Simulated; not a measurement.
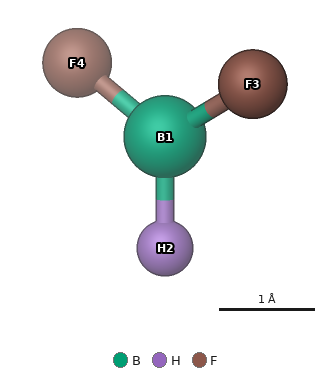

Fig. 1: The input geometry (ball-and-stick view, seen at a tilt; atoms are numbered from 1 in the order of the input).

BHF₂: single-point calculation

System: BHF₂.
Method: RKS B2PLYP (frozen core)/def2-TZVPP.

The geometry comes from this level: PBE0-D4/def2-TZVP.

### Input file
```yaml
crystal:
  periodic: [false, false, false]
  atoms:
    - {symbol: B, position_ang: [-0.419571, -1.489240, 0.040400]}
    - {symbol: H, position_ang: [-1.082522, -1.246621, 0.999851]}
    - {symbol: F, position_ang: [-0.922681, -1.396948, -1.169133]}
    - {symbol: F, position_ang: [0.835320, -1.856794, 0.161875]}
basis:
  gaussian: {orbitals: def2-TZVPP}
hamiltonian: {xc: {name: B2PLYP}}
```

Hardware: 4 threads of Intel Xeon @ 2.50GHz, 180 GiB of memory available, shared host.

Run as:
```bash
dft run in.yaml --threads 4 --pin off --events-out ev --progress --plain --max-ram 9574MiB
```

### Output
```
Functional definition: B2PLYP
  name "B2PLYP"
  cite "Grimme, J. Chem. Phys. 124, 034108 (2006) doi:10.1063/1.2148954"
  cite "Becke, Phys. Rev. A 38, 3098 (1988) doi:10.1103/PhysRevA.38.3098"
  cite "Lee, Yang & Parr, Phys. Rev. B 37, 785 (1988) doi:10.1103/PhysRevB.37.785"
  parameter a = 0.53
  parameter c = 0.27
  exchange = (1 - a)*b88_x + a*exact_x
  correlation = (1 - c)*lyp_c + c*(mp2_os + mp2_ss)
690 factors; integrals over basis functions are off by at most 1.1e-3 eV
mean field evaluation 1: about -6121.8041 eV, gradient 3.5e1 eV
mean field evaluation 2: about -6121.8035 eV, gradient 3.5e1 eV
mean field evaluation 4: about -6123.4570 eV, gradient 9.6e-1 eV
mean field evaluation 8: about -6123.4602 eV, gradient 6.4e-3 eV
mean field evaluation 16: about -6123.4602 eV, gradient 5.4e-6 eV
mean field -6123.46016921 eV, -225.0330105880 hartree, gradient 1.7e-6 eV, S^2 0.000000; 0 other end points of the search recorded, 0 dependent functions left out
3 core orbitals not correlated: weight in the atoms' cores, before any rotation towards them, 1.000 or more for the frozen orbitals, at most 0.000 for the correlated occupied ones
reference -6123.46028389 eV, -225.0330148026 hartree; 9, 9 occupied and 95, 95 virtual orbitals, 690 factors
second order -19.17572138 eV of doubles, -0.00000000 eV of singles
Total energy: -6128.63772867 eV, -225.2232823886 hartree
```

### Summary

- outcome: converged
- total energy: −6128.6377 eV
- mean-field energy: −6123.4603 eV
- SCF solution under orbital rotations: stable
- wall time: 2.1 s (CPU time 5 s)
- peak memory: 0.41 GiB
